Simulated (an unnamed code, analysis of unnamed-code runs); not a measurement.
# Does Sb_Cd go to the (011) surface of CdP2?

Question: does neutral Sb_Cd prefer the (011) surface of CdP2 or the inside, and by how much? The same defect is put at one site in each of several layers from the top towards the middle of one slab. Model: a cell of 48 host atoms with 1 Cd taken out and 1 Sb put in.

Main program and level: unnamed code; plane-wave PAW DFT, PBEsol; a slab with vacuum, neutral defects.

**1. Starting point**

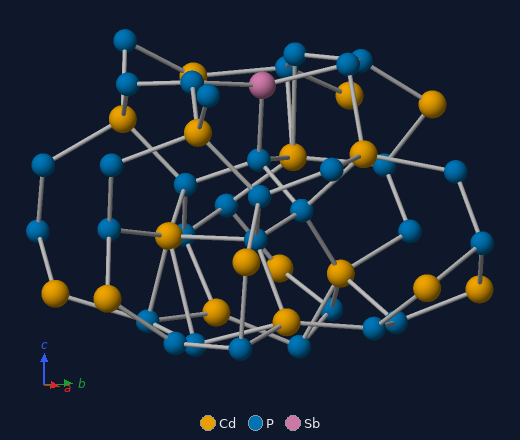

The cell as given, from the side, with the c axis up (cadmium orange, phosphorus blue, antimony pink). Some periodic images of atoms are drawn too.

The cell holds 48 atoms: 15 Cd, 32 P and 1 Sb. Cell: a = 10.395 Å, b = 11.328 Å, c = 22.000 Å, α = 90.0°, β = 90.0°, γ = 90.0°. It derives from CdP2 (space group Pna2_1), repeated 2×1×1. Vacuum lies along c. Nearest the centre at fractional (0.643, 0.089, 0.647): Sb29 at 0.00 Å, P45 at 2.48 Å, P41 at 2.50 Å, P42 at 2.59 Å, P17 at 2.91 Å, P47 at 3.30 Å, Cd30 at 3.55 Å, P39 at 3.68 Å.

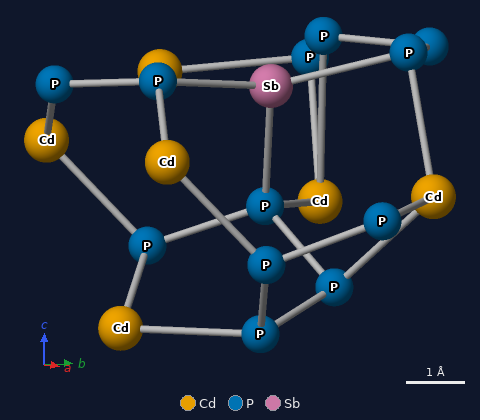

The atoms within 5 Å of the centre.

As a file:

```xyz
48
Lattice="10.3950 0.0000 0.0000 0.0000 11.3278 0.0000 0.0000 0.0000 22.0000" Properties=species:S:1:pos:R:3
Cd    0.9244    9.8442    9.5866
Cd    4.3182    0.6284    7.7574
Cd    1.4899    3.7748    8.7689
Cd    4.1242    7.1383    8.3857
Cd    1.6972    1.0636   14.2204
Cd    3.5159    3.3098   12.0033
Cd    1.5663    5.8752   13.5644
Cd    3.5569    9.4381   13.1916
P     2.8462    0.2785    9.8569
P     0.1799    9.9847    7.1164
P     3.6667    4.4150    7.7308
P     0.5325    5.8647    9.9318
P     2.0188    7.5166   10.0146
P     4.8189    2.9375    6.7749
P     1.7988    2.0307   10.5881
P     5.1798    9.4920    7.6174
P     4.5964    2.9091   14.9542
P     0.2801    1.3946   12.0837
P     3.0281    7.2464   11.9233
P     1.1126    8.6000   14.2843
P     2.1789   10.1076   15.2886
P     4.5514    5.6498   11.7795
P     2.5684    3.5300   14.4556
P     4.3600   11.0026   11.3623
Cd    6.1815    9.7070   10.0487
Cd    9.1998    0.6557    7.7449
Cd    6.1847    3.6141    8.8792
Cd    8.9571    6.6354    8.5156
Sb    6.6832    1.0113   14.2360
Cd    8.7769    3.1839   12.3682
Cd    6.3058    6.3506   13.5591
Cd    9.3636    9.2143   13.1221
P     7.9853    0.2479   10.0000
P     7.2043   10.0587    7.0476
P     8.2510    4.4001    7.6076
P     5.7247    5.9188    9.9849
P     7.3171    7.3988   10.3472
P     9.7795    3.0699    7.5449
P     7.0261    2.0632   10.7232
P     8.8246    8.7575    7.2045
P     7.9976    3.0494   14.8422
P     5.3572    1.4740   12.0629
P     8.3873    7.0067   12.2126
P     5.7075    8.6602   14.2977
P     7.2803    9.9373   14.4040
P     9.9613    5.4789   11.8846
P     6.2089    4.2226   14.8250
P     9.6679   10.9600   11.3088
```

The cell's shortest repeat is 10.4 Å.

**2. The clean slab**

The slab is cut stoichiometric, symmetric and without a dipole, at the in-plane lattice of the database's bulk structure, and all its atoms relax. Miller indices refer to pymatgen's conventional standard cell, whose axes can be ordered otherwise than in the space-group symbol.

Contents of slab/input.yaml:

```yaml
crystal:
  lattice:
    - [5.197511, 0.0, 0.0]
    - [0.0, 11.327761, 0.0]
    - [0.0, 0.0, 22.0]
  atoms:
    - { symbol: Cd, position: [0.2477379, 0.8648458, 0.4464918] }
    - { symbol: Cd, position: [0.7477379, 0.0544027, 0.3368844] }
    - { symbol: Cd, position: [0.2477379, 0.3188505, 0.403136] }
    - { symbol: Cd, position: [0.7477379, 0.600398, 0.3802401] }
    - { symbol: Cd, position: [0.2477379, 0.0946579, 0.6631156] }
    - { symbol: Cd, position: [0.7477379, 0.2842148, 0.5535082] }
    - { symbol: Cd, position: [0.2477379, 0.5486626, 0.6197599] }
    - { symbol: Cd, position: [0.7477379, 0.8302101, 0.596864] }
    - { symbol: P, position: [0.5981211, 0.0276927, 0.4497509] }
    - { symbol: P, position: [0.0981211, 0.8915557, 0.3336252] }
    - { symbol: P, position: [0.5981211, 0.4015231, 0.3308218] }
    - { symbol: P, position: [0.0981211, 0.5177254, 0.4525544] }
    - { symbol: P, position: [0.401442, 0.652676, 0.4613275] }
    - { symbol: P, position: [0.901442, 0.2665725, 0.3220487] }
    - { symbol: P, position: [0.401442, 0.1799553, 0.4870413] }
    - { symbol: P, position: [0.901442, 0.7392932, 0.2963349] }
    - { symbol: P, position: [0.5981211, 0.2575049, 0.6663748] }
    - { symbol: P, position: [0.0981211, 0.1213679, 0.5502491] }
    - { symbol: P, position: [0.5981211, 0.6313352, 0.5474456] }
    - { symbol: P, position: [0.0981211, 0.7475375, 0.6691782] }
    - { symbol: P, position: [0.401442, 0.8824881, 0.6779513] }
    - { symbol: P, position: [0.901442, 0.4963846, 0.5386725] }
    - { symbol: P, position: [0.401442, 0.4097674, 0.7036651] }
    - { symbol: P, position: [0.901442, 0.9691053, 0.5129587] }
basis:
  ecutwfc: 420
  xc_grid: 2
hamiltonian:
  xc: pbesol
  pseudopotentials: { kind: paw, paw: { folder: soft_1 }, xc_functional: pbe }
kpoints:
  mp_grid: { grid: [2, 1, 1] }
scf:
  occupations: { method: fermi_dirac, width: 0.01 }
  max_iter: 80
relax:
  f_tol: 0.01
  max_steps: 100
  random_displacement: { amplitude: 0.03, seed: 5285 }
output:
  forces: true
  eigenvalues: true
```

On the command line:

```console
dft run input.yaml --threads 32 --pin off --max-ram 84787MiB --backend cuda --events-out ev --progress --plain --runs-dir out --max-vram 78GiB
```

Numbers of over 12 decimals in the logs are rounded to 6 here.

The log of the run:

```text
[... repeated set-up lines and file paths are left out, and long positions are rounded to six places ...]
[...]
Engine: dft, aarch64-unknown-linux-gnu
[...]
Pseudopotential: Cd, paw, valence charge 20, recommended cutoff 420 eV (normal), soft_1/Cd.paw
Pseudopotential: P, paw, valence charge 5, recommended cutoff 420 eV (normal), soft_1/P.paw
Functional definition: PBEsol
[...]
Crystal: 24 atoms, lattice volume = 1295.276 Å³
Basis set: ecut = 420 eV, 25341 PW (Γ), exchange–correlation on 72×160×300 points (8 copies of the dense FFT grid, shifted against one another)
Bands: 144, of which v1, the nominal top of the filled ones, is band 120 counted from 1 (119 counted from 0)
[...]
k-points: 2
[...]
relax step   1: F+E_penalty+E_count = -77306.41278233 eV  Δ(F+E_penalty+E_count) = +0.000e0 eV  max|allowed force component| = 1.401e0 eV/Å  Δτ_max = 0.0000 Å  (14 SCF iters, dr2 threshold 2.50e-6 eV, [...]
[...]
relax step   9: F+E_penalty+E_count = -77308.87025912 eV  Δ(F+E_penalty+E_count) = -7.041e-2 eV  max|allowed force component| = 2.992e-1 eV/Å  Δτ_max = 0.1382 Å  (6 SCF iters, dr2 threshold 1.00e-4 eV [...]
[...]
relax step  13: F+E_penalty+E_count = -77308.91734659 eV  Δ(F+E_penalty+E_count) = -4.040e-4 eV  max|allowed force component| = 9.314e-3 eV/Å  Δτ_max = 0.0124 Å  (7 SCF iters, accepted)
[...]
--- Relaxed structure (13 steps of the walk, 13 accepted, 0 SCFs on fresh bases) ---
[...]
```

It took 8.7 s on 1 × NVIDIA GB200 with 32 threads of Arm Neoverse V2, shared host; peak memory 1.3 GiB.

The steps of the relaxation:

```tsv
step	energy less that of the first step (eV)	largest force component (eV/Å)
1	0.0000	1.4007
2	-0.7071	0.6522
3	-1.0485	0.5698
4	-1.3823	0.4372
5	-1.7187	0.5603
6	-2.0575	0.4222
7	-2.2709	0.3520
8	-2.3871	0.4773
9	-2.4575	0.2992
10	-2.4916	0.1225
11	-2.5021	0.0626
12	-2.5042	0.0166
13	-2.5046	0.0093
```

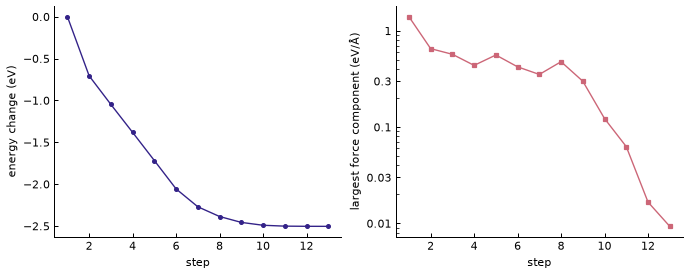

Energy and largest force along the relaxation.

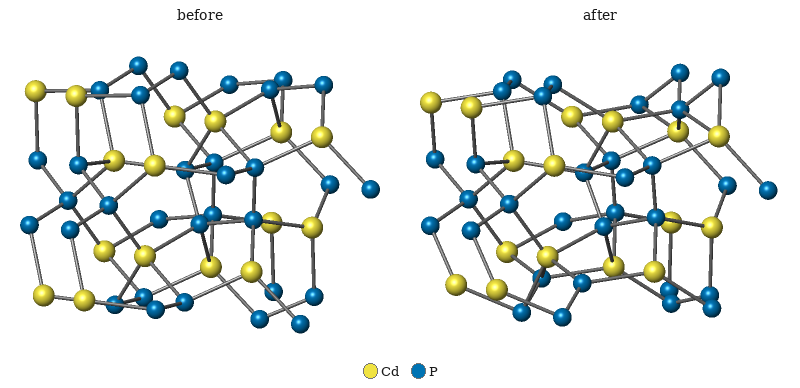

The structure before and after the relaxation, drawn at the same scale.

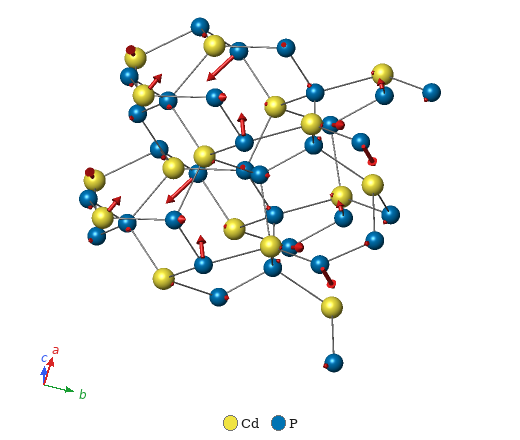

Displacements in the relaxation from the typed sites, scaled; the longest in the cell stands for 1.28 Å. 2×1×1 cells are drawn.

The atoms that moved most (Å, from the sites as typed, ahead of the random displacement):

```tsv
atom	dx	dy	dz	length
P16	-0.938	0.702	0.522	1.282
P23	-0.938	-0.700	-0.521	1.281
P20	0.484	0.227	-0.699	0.880
P11	0.483	-0.226	0.699	0.879
Cd5	0.492	-0.318	-0.391	0.705
Cd2	0.491	0.319	0.391	0.704
P21	0.234	-0.183	0.268	0.400
P14	0.233	0.184	-0.267	0.399
```

The relaxed structure:

```xyz
24
Lattice="5.1975 0.0000 0.0000 0.0000 11.3278 0.0000 0.0000 0.0000 22.0000" Properties=species:S:1:pos:R:3
Cd    1.2473    9.7984    9.8287
Cd    4.3774    0.9356    7.8028
Cd    1.2637    3.7169    8.8419
Cd    3.8958    6.9030    8.3696
Cd    1.7793    0.7544   14.1976
Cd    3.8466    3.2182   12.1728
Cd    1.2967    6.1151   13.6293
Cd    3.8624    9.2997   13.1593
P     2.9927    0.3793    9.8653
P     0.3769    9.9737    7.3844
P     3.5914    4.3230    7.9773
P     0.5781    5.9900    9.8761
P     2.1823    7.4592   10.2360
P     4.9183    3.2040    6.8183
P     1.9543    2.0942   10.7579
P     3.7470    9.0768    7.0414
P     2.9753    3.0443   14.6173
P     0.3939    1.3093   12.1350
P     3.1771    7.0272   12.1229
P     0.9936    8.6954   14.0233
P     2.3200    9.8142   15.1829
P     4.7809    5.5576   11.7629
P     1.1481    3.9427   14.9600
P     4.5527   10.9222   11.2430
```

With the common shift taken out, atoms move by up to 1.28 Å from the bulk-cut sites, and by up to 0.70 Å along the normal.

On a dense mesh the slab's energy differs by 26 meV an atom, so the supercells take one more k-point along each vector.

**3. Does the supercell reconstruct?**

The clean supercell is relaxed from displaced atoms, since a reconstruction that only the larger cell allows would otherwise be counted to the defect.

Contents of pristine.relax/input.yaml:

```yaml
crystal:
  lattice:
    - [10.395022, 0.0, 0.0]
    - [0.0, 11.327761, 0.0]
    - [0.0, 0.0, 22.0]
  atoms:
    - { symbol: Cd, position: [0.11999298, 0.86498865, 0.44675987] }
    - { symbol: Cd, position: [0.42110087, 0.08259208, 0.35467273] }
    - { symbol: Cd, position: [0.12156596, 0.32812671, 0.40190353] }
    - { symbol: Cd, position: [0.37477238, 0.60938512, 0.38043651] }
[... 38 atom lines left out ...]
    - { symbol: P, position: [0.80563718, 0.62035046, 0.5510415] }
    - { symbol: P, position: [0.59557952, 0.76761767, 0.63742254] }
    - { symbol: P, position: [0.72318514, 0.86638497, 0.69013369] }
    - { symbol: P, position: [0.95991996, 0.49061716, 0.53467569] }
    - { symbol: P, position: [0.61044796, 0.34805438, 0.67999999] }
    - { symbol: P, position: [0.9379723, 0.96419526, 0.51104431] }
basis:
  ecutwfc: 420
  xc_grid: 2
hamiltonian:
  xc: pbesol
  pseudopotentials: { kind: paw, paw: { folder: soft_1 }, xc_functional: pbe }
kpoints:
  mp_grid: { grid: [2, 2, 1] }
scf:
  occupations: { method: fermi_dirac, width: 0.01 }
  max_iter: 80
output:
  forces: true
relax:
  f_tol: 0.015
  max_steps: 80
  random_displacement: { amplitude: 0.05, seed: 5294 }
```

The log of the run:

```text
[...]
Crystal: 48 atoms, lattice volume = 2590.551 Å³
Basis set: ecut = 420 eV, 50643 PW (Γ), exchange–correlation on 144×160×300 points (8 copies of the dense FFT grid, shifted against one another)
Bands: 288, of which v1, the nominal top of the filled ones, is band 240 counted from 1 (239 counted from 0)
[...]
k-points: 4
[...]
SCF 1 converged in 13 iterations: F = -154616.022622 eV  dr2 = 1.97e-6
[...]
relax step   1: F+E_penalty+E_count = -154616.02262215 eV  Δ(F+E_penalty+E_count) = +0.000e0 eV  max|allowed force component| = 1.051e0 eV/Å  Δτ_max = 0.0000 Å  (13 SCF iters, dr2 threshold 5.63e-6 eV [...]
[...]
SCF 2 converged in 6 iterations: F = -154616.681943 eV  dr2 = 1.57e-5
[...]
relax step   4: F+E_penalty+E_count = -154616.92362880 eV  Δ(F+E_penalty+E_count) = -5.984e-2 eV  max|allowed force component| = 1.218e-1 eV/Å  Δτ_max = 0.1443 Å  (6 SCF iters, dr2 threshold 1.28e-5 e [...]
[...]
SCF 9 converged in 8 iterations: F = -154617.682086 eV  dr2 = 1.89e-5
[...]
SCF 19 converged in 10 iterations: F = -154619.580122 eV  dr2 = 8.48e-8
[...]
SCF 23 converged in 8 iterations: F = -154619.586848 eV  dr2 = 8.28e-8
[...]
--- Relaxed structure (23 steps of the walk, 20 accepted, 0 SCFs on fresh bases) ---
[...]
```

Wall time 24 s (1 × NVIDIA GB200 with 32 threads); peak memory 1.7 GiB.

Atoms end at most 1.67 Å from the small cell's positions: the larger cell lets the slab distort, and the defects are built on the new structure.

(Continued in part 2 of 2.)

[Logs are printed without paths, hosts, clocks, repeated set-up lines and the standing remarks that a program may print on its own settings, such as how far it seeks lower states.]

[Hosts, paths, dates, database ids (printed as entryN), source tags and the programs' standing remarks are cut or masked in the printed files.]

[Maps of the electrostatic potential energy from the unnamed code leave out the sawtooth potential of an applied field or a dipole correction, so their vacuum need not be flat.]
